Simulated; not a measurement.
# C₃H₄FN: single points with varied inputs

Aim: run C₃H₄FN under a spread of inputs, and see what each costs and gives.

Method: the settings change from run to run; program: unnamed code, Gaussian basis.

## Step 1: The relaxed structure

The structure was relaxed beforehand with PBE0-D4 in a triple-zeta def2 set.

SMILES `C=NC(=C)F`, 9 atoms, charge 0, spin multiplicity 1.

Atoms are counted from 1 here; the program's logs count them from 0.

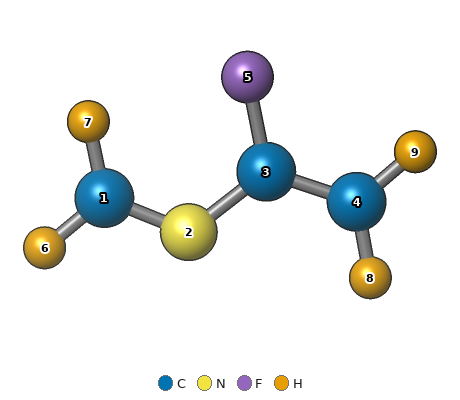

The geometry (carbon blue, nitrogen yellow, fluorine purple, hydrogen amber); atoms are numbered from 1 in the order of the file.

Geometry (Å):

```mol
C3H4FN
  3D, bonds by distance, orders not assigned

  9  8  0  0  0  0  0  0  0  0999 V2000
    0.3388    1.5928   -0.7083 C   0  0
   -0.1473    0.8319    0.1824 N   0  0
   -0.0050   -0.5300    0.0732 C   0  0
   -0.4843   -1.3898    0.9621 C   0  0
    0.6619   -0.9892   -1.0054 F   0  0
    0.2089    2.6662   -0.5922 H   0  0
    0.8802    1.2316   -1.5846 H   0  0
   -1.0155   -1.0057    1.8195 H   0  0
   -0.3491   -2.4542    0.8363 H   0  0
  1  2  8  0
  2  3  8  0
  3  4  8  0
  3  5  8  0
  1  6  8  0
  1  7  8  0
  4  8  8  0
  4  9  8  0
M  END
```

## Step 2: SVWN5/ANO-RCC-VTZP

This run has charge +1, multiplicity 2, high accuracy, the search for lower states set to off.

File in.yaml:

```yaml
crystal:
  periodic: [false, false, false]
  atoms:
    - {symbol: C, position_ang: [0.338804, 1.592832, -0.708263]}
    - {symbol: N, position_ang: [-0.147336, 0.831927, 0.182438]}
    - {symbol: C, position_ang: [-0.005039, -0.529976, 0.073176]}
    - {symbol: C, position_ang: [-0.484292, -1.389788, 0.962108]}
    - {symbol: F, position_ang: [0.661859, -0.989222, -1.005439]}
    - {symbol: H, position_ang: [0.208861, 2.666201, -0.592225]}
    - {symbol: H, position_ang: [0.880199, 1.231556, -1.584625]}
    - {symbol: H, position_ang: [-1.015495, -1.005697, 1.819497]}
    - {symbol: H, position_ang: [-0.349060, -2.454232, 0.836334]}
basis:
  gaussian: {orbitals: ANO-RCC-VTZP}
total_charge: 1
magnetization: {spin_polarized: true, initial_magnetization: 1}
hamiltonian: {xc: {name: SVWN5}}
accuracy: high
scf: {lower_state_search: off}
output: {forces: true}
```

Started as:

```
dft run in.yaml --threads 2 --pin off --events-out ev --progress --plain --max-ram 4352MiB
```

The log of the run, cut to the lines that bear on the results:

```text
Functional definition: SVWN5
  name "SVWN5"
  cite "Dirac, Proc. Camb. Phil. Soc. 26, 376 (1930) doi:10.1017/S0305004100016108"
  cite "Slater, Phys. Rev. 81, 385 (1951) doi:10.1103/PhysRev.81.385"
  cite "Vosko, Wilk & Nusair, Can. J. Phys. 58, 1200 (1980) doi:10.1139/p80-159"
[...]
3965 factors; integrals over basis functions are off by at most 2.9e-9 eV
[...]
mean field -7320.96765473 eV, -269.0405989811 hartree, gradient 2.4e-8 eV, S^2 0.751906; 0 other end points of the search recorded, 0 dependent functions left out
[...]
reference -7320.96766124 eV, -269.0405992203 hartree; 19, 18 occupied and 187, 188 virtual orbitals, 3965 factors
Total energy: -7320.96766124 eV, -269.0405992203 hartree
Relativity: scalar
Atom 0 at     0.338804     1.592832    -0.708263 Å, force     0.037288     0.570573    -0.068940 eV/Å
Atom 1 at    -0.147336     0.831927     0.182438 Å, force     0.173881    -1.720724     0.271183 eV/Å
Atom 2 at    -0.005039    -0.529976     0.073176 Å, force     1.521776     2.196162    -3.023766 eV/Å
Atom 3 at    -0.484292    -1.389788     0.962108 Å, force    -0.564381    -1.379436     1.422945 eV/Å
Atom 4 at     0.661859    -0.989222    -1.005439 Å, force    -1.206305     0.417900     1.299463 eV/Å
Atom 5 at     0.208861     2.666201    -0.592225 Å, force    -0.442128     0.439481    -0.185335 eV/Å
Atom 6 at     0.880199     1.231556    -1.584625 Å, force     0.695298    -0.199247    -0.080416 eV/Å
Atom 7 at    -1.015495    -1.005697     1.819497 Å, force    -0.197570     0.172447     0.470915 eV/Å
Atom 8 at    -0.349060    -2.454232     0.836334 Å, force    -0.017860    -0.497156    -0.106050 eV/Å
Dipole moment:    -0.122011     0.104005     0.163080 e Å
Checks for a lower state left out: stability, starts, cluster_reference, orbital_swaps, neighbouring_geometries, increment
```

Run time: 5 min. Hardware: 2 threads of Intel Xeon Platinum 8259CL at 2.50GHz, shared host; peak memory 1.1 GiB.

Largest force 4.035 eV/Å, ⟨S²⟩ 0.752.

## Step 3: PBE0/cc-pVTZ

This run has multiplicity 3, restricted open-shell orbitals, D3(BJ) with three-body dispersion.

Edit in.yaml of step 2 so:

```diff
@@ -13,8 +13,4 @@
 basis:
-  gaussian: {orbitals: ANO-RCC-VTZP}
-total_charge: 1
-magnetization: {spin_polarized: true, initial_magnetization: 1}
-hamiltonian: {xc: {name: SVWN5}}
-accuracy: high
-scf: {lower_state_search: off}
-output: {forces: true}
+  gaussian: {orbitals: cc-pVTZ}
+magnetization: {spin_polarized: false, initial_magnetization: 2}
+hamiltonian: {xc: {name: PBE0}, dispersion: d3bjatm}
```

Same command.

The log of the run:

```text
Functional definition: PBE0
  name "PBE0"
  cite "Adamo & Barone, J. Chem. Phys. 110, 6158 (1999) doi:10.1063/1.478522"
  cite "Perdew, Burke & Ernzerhof, Phys. Rev. Lett. 77, 3865 (1996) doi:10.1103/PhysRevLett.77.3865"
  parent pbe
  parameter a = 0.25
  parameter kappa = 0.804
  parameter beta = 0.06672455060314922
  exchange = (1 - a)*pbe_x(kappa = kappa, mu = beta*pi^2/3) + a*exact_x
  correlation = pbe_c(beta = beta)
1083 factors; their error is unknown
mean field evaluation 1: about -7365.9303 eV, gradient 5.4e1 eV
mean field evaluation 2: about -7346.5475 eV, gradient 9.2e1 eV
mean field evaluation 4: about -7372.5882 eV, gradient 7.9e0 eV
mean field evaluation 8: about -7372.7934 eV, gradient 3.1e-1 eV
mean field evaluation 16: about -7372.7849 eV, gradient 6.5e-4 eV
mean field evaluation 32: about -7372.5099 eV, gradient 1.5e0 eV
mean field -7372.78493796 eV, -270.9448490168 hartree, gradient 5.5e-5 eV, S^2 2.000000; 4 other end points of the search recorded, 0 dependent functions left out
reference -7372.78496284 eV, -270.9448499313 hartree; 20, 18 occupied and 186, 188 virtual orbitals, 1083 factors
Total energy: -7372.91483215 eV, -270.9496225404 hartree
```

It took 14 s on 2 threads of Intel Xeon Platinum 8259CL at 2.50GHz, shared host; peak memory 0.63 GiB.

## Step 4: B3LYP/6-31G

Set apart from the defaults: multiplicity 3, atoms shaken by 0.15 Å, a grid of angular degree 11, relativity set to scalar, the search for lower states set to off.

File in.yaml:

```yaml
crystal:
  periodic: [false, false, false]
  atoms:
    - {symbol: C, position_ang: [0.375500, 1.706212, -0.488949]}
    - {symbol: N, position_ang: [0.012270, 0.912077, 0.241835]}
    - {symbol: C, position_ang: [-0.039811, -0.397861, 0.092819]}
    - {symbol: C, position_ang: [-0.272496, -1.447900, 0.989457]}
    - {symbol: F, position_ang: [0.741230, -0.908841, -1.064084]}
    - {symbol: H, position_ang: [0.233025, 2.733947, -0.601243]}
    - {symbol: H, position_ang: [0.758501, 1.230432, -1.369290]}
    - {symbol: H, position_ang: [-1.100076, -1.126559, 1.557930]}
    - {symbol: H, position_ang: [-0.275853, -2.705824, 1.137981]}
basis:
  gaussian: {orbitals: 6-31G, final_grid: {core_spheres: 5, valence_spheres: 4, degree: 11}}
magnetization: {spin_polarized: true, initial_magnetization: 2}
hamiltonian: {xc: {name: B3LYP}, pseudopotentials: {relativity: scalar}}
scf: {lower_state_search: off}
output: {forces: true}
```

The command is unchanged.

The log of the run, cut to the lines that bear on the results:

```text
Functional definition: B3LYP
  name "B3LYP"
  cite "Stephens, Devlin, Chabalowski & Frisch, J. Phys. Chem. 98, 11623 (1994) doi:10.1021/j100096a001"
  cite "Becke, Phys. Rev. A 38, 3098 (1988) doi:10.1103/PhysRevA.38.3098"
  cite "Lee, Yang & Parr, Phys. Rev. B 37, 785 (1988) doi:10.1103/PhysRevB.37.785"
  cite "Vosko, Wilk & Nusair, Can. J. Phys. 58, 1200 (1980) doi:10.1139/p80-159"
[...]
716 factors; integrals over basis functions are off by at most 2.5e-4 eV
[...]
mean field -7377.88605316 eV, -271.1323115427 hartree, gradient 2.1e-6 eV, S^2 2.014199; 0 other end points of the search recorded, 0 dependent functions left out
[...]
reference -7377.88634192 eV, -271.1323221544 hartree; 20, 18 occupied and 33, 35 virtual orbitals, 716 factors
Total energy: -7377.88634192 eV, -271.1323221544 hartree
Relativity: scalar
Atom 0 at     0.375500     1.706212    -0.488949 Å, force     5.678324     8.867252   -12.290697 eV/Å
Atom 1 at     0.012270     0.912077     0.241835 Å, force    -6.802194   -12.033972    13.029343 eV/Å
Atom 2 at    -0.039811    -0.397861     0.092819 Å, force     2.989445     1.583123    -3.841491 eV/Å
Atom 3 at    -0.272496    -1.447900     0.989457 Å, force    -1.788501    -5.403039     3.687925 eV/Å
Atom 4 at     0.741230    -0.908841    -1.064084 Å, force    -0.765824     0.203570     0.293474 eV/Å
Atom 5 at     0.233025     2.733947    -0.601243 Å, force    -0.414756     1.788619     0.998339 eV/Å
Atom 6 at     0.758501     1.230432    -1.369290 Å, force     1.309509     0.923764    -1.830253 eV/Å
Atom 7 at    -1.100076    -1.126559     1.557930 Å, force    -1.231465     0.080433     1.409186 eV/Å
Atom 8 at    -0.275853    -2.705824     1.137981 Å, force     1.025464     3.990251    -1.455826 eV/Å
Dipole moment:    -0.196591    -0.063693     0.134661 e Å
Checks for a lower state left out: stability, starts, cluster_reference, orbital_swaps, neighbouring_geometries, increment
```

It took 1.1 s on 2 threads of Intel Xeon Platinum 8259CL at 2.50GHz, shared host.

Largest force 18.996 eV/Å, dipole 1.18 D, ⟨S²⟩ 2.014.

## Step 5: B3LYP/def2-TZVPP

Set apart from the defaults: D3(BJ) with three-body dispersion.

File in.yaml:

```yaml
crystal:
  periodic: [false, false, false]
  atoms:
    - {symbol: C, position_ang: [0.338804, 1.592832, -0.708263]}
    - {symbol: N, position_ang: [-0.147336, 0.831927, 0.182438]}
    - {symbol: C, position_ang: [-0.005039, -0.529976, 0.073176]}
    - {symbol: C, position_ang: [-0.484292, -1.389788, 0.962108]}
    - {symbol: F, position_ang: [0.661859, -0.989222, -1.005439]}
    - {symbol: H, position_ang: [0.208861, 2.666201, -0.592225]}
    - {symbol: H, position_ang: [0.880199, 1.231556, -1.584625]}
    - {symbol: H, position_ang: [-1.015495, -1.005697, 1.819497]}
    - {symbol: H, position_ang: [-0.349060, -2.454232, 0.836334]}
basis:
  gaussian: {orbitals: def2-TZVPP}
hamiltonian: {xc: {name: B3LYP}, dispersion: d3bjatm}
output: {forces: true}
```

Launched as before.

The log of the run, cut to the lines that bear on the results:

```text
Functional definition: B3LYP
  name "B3LYP"
  cite "Stephens, Devlin, Chabalowski & Frisch, J. Phys. Chem. 98, 11623 (1994) doi:10.1021/j100096a001"
  cite "Becke, Phys. Rev. A 38, 3098 (1988) doi:10.1103/PhysRevA.38.3098"
  cite "Lee, Yang & Parr, Phys. Rev. B 37, 785 (1988) doi:10.1103/PhysRevB.37.785"
  cite "Vosko, Wilk & Nusair, Can. J. Phys. 58, 1200 (1980) doi:10.1139/p80-159"
[...]
1087 factors; their error is unknown
[...]
mean field -7384.82978324 eV, -271.3874889167 hartree, gradient 3.2e-5 eV, S^2 0.000000; 0 other end points of the search recorded, 0 dependent functions left out
[...]
reference -7384.83002453 eV, -271.3874977840 hartree; 19, 19 occupied and 192, 192 virtual orbitals, 1087 factors
Total energy: -7385.09270738 eV, -271.3971512007 hartree
Atom 0 at     0.338804     1.592832    -0.708263 Å, force     0.082644     0.247714    -0.162663 eV/Å
Atom 1 at    -0.147336     0.831927     0.182438 Å, force    -0.050837     0.031265     0.082593 eV/Å
Atom 2 at    -0.005039    -0.529976     0.073176 Å, force    -0.188344     0.022823     0.314847 eV/Å
Atom 3 at    -0.484292    -1.389788     0.962108 Å, force    -0.063230    -0.123279     0.118193 eV/Å
Atom 4 at     0.661859    -0.989222    -1.005439 Å, force     0.218942    -0.174431    -0.351758 eV/Å
Atom 5 at     0.208861     2.666201    -0.592225 Å, force     0.020352    -0.070205    -0.027514 eV/Å
Atom 6 at     0.880199     1.231556    -1.584625 Å, force    -0.039537     0.042484     0.062299 eV/Å
Atom 7 at    -1.015495    -1.005697     1.819497 Å, force     0.036883    -0.048628    -0.057477 eV/Å
Atom 8 at    -0.349060    -2.454232     0.836334 Å, force    -0.016875     0.072258     0.021481 eV/Å
Dipole moment:     0.035536     0.090504    -0.068341 e Å
```

Run time: 4.5 s. Hardware: 2 threads of Intel Xeon Platinum 8259CL at 2.50GHz, shared host; peak memory 0.45 GiB.

Largest force 0.450 eV/Å, dipole 0.57 D.

## Step 6: B97/def2-SVP

Options: charge -1, multiplicity 2.

Edit in.yaml of step 5 so:

```diff
@@ -13,4 +13,6 @@
 basis:
-  gaussian: {orbitals: def2-TZVPP}
-hamiltonian: {xc: {name: B3LYP}, dispersion: d3bjatm}
+  gaussian: {orbitals: def2-SVP}
+total_charge: -1
+magnetization: {spin_polarized: true, initial_magnetization: 1}
+hamiltonian: {xc: {name: B97}}
 output: {forces: true}
```

Same command.

The log of the run, cut to the lines that bear on the results:

```text
Functional definition: B97
  name "B97"
  cite "Becke, J. Chem. Phys. 107, 8554 (1997) doi:10.1063/1.475007"
[...]
      + integral(e_c_pw_opposite_spin*poly(b97_u_opposite, cos0, cos1, cos2))
917 factors; integrals over basis functions are off by at most 1.6e-3 eV
[...]
mean field -7372.76093348 eV, -270.9439668685 hartree, gradient 2.7e-5 eV, S^2 0.756033; 0 other end points of the search recorded, 0 dependent functions left out
[...]
reference -7372.76095276 eV, -270.9439675771 hartree; 20, 19 occupied and 70, 71 virtual orbitals, 917 factors
Total energy: -7372.76095276 eV, -270.9439675771 hartree
Atom 0 at     0.338804     1.592832    -0.708263 Å, force     1.579300     2.998734    -2.944153 eV/Å
Atom 1 at    -0.147336     0.831927     0.182438 Å, force    -1.354951    -4.764444     2.735393 eV/Å
Atom 2 at    -0.005039    -0.529976     0.073176 Å, force    -0.039657     4.840088    -0.396632 eV/Å
Atom 3 at    -0.484292    -1.389788     0.962108 Å, force    -0.920387    -2.564696     1.794524 eV/Å
Atom 4 at     0.661859    -0.989222    -1.005439 Å, force     0.601218    -0.727311    -0.942111 eV/Å
Atom 5 at     0.208861     2.666201    -0.592225 Å, force     0.036922     0.626783    -0.122021 eV/Å
Atom 6 at     0.880199     1.231556    -1.584625 Å, force     0.281769     0.021687    -0.476224 eV/Å
Atom 7 at    -1.015495    -1.005697     1.819497 Å, force    -0.205430     0.091373     0.337116 eV/Å
Atom 8 at    -0.349060    -2.454232     0.836334 Å, force     0.021216    -0.522213     0.014109 eV/Å
Dipole moment:     0.135944    -0.306180    -0.199507 e Å
```

Run time: 7 s. Hardware: 2 threads of Intel Xeon Platinum 8259CL at 2.50GHz, shared host; peak memory 0.31 GiB.

Largest force 5.658 eV/Å, ⟨S²⟩ 0.756.

[end of part 1 of 2]
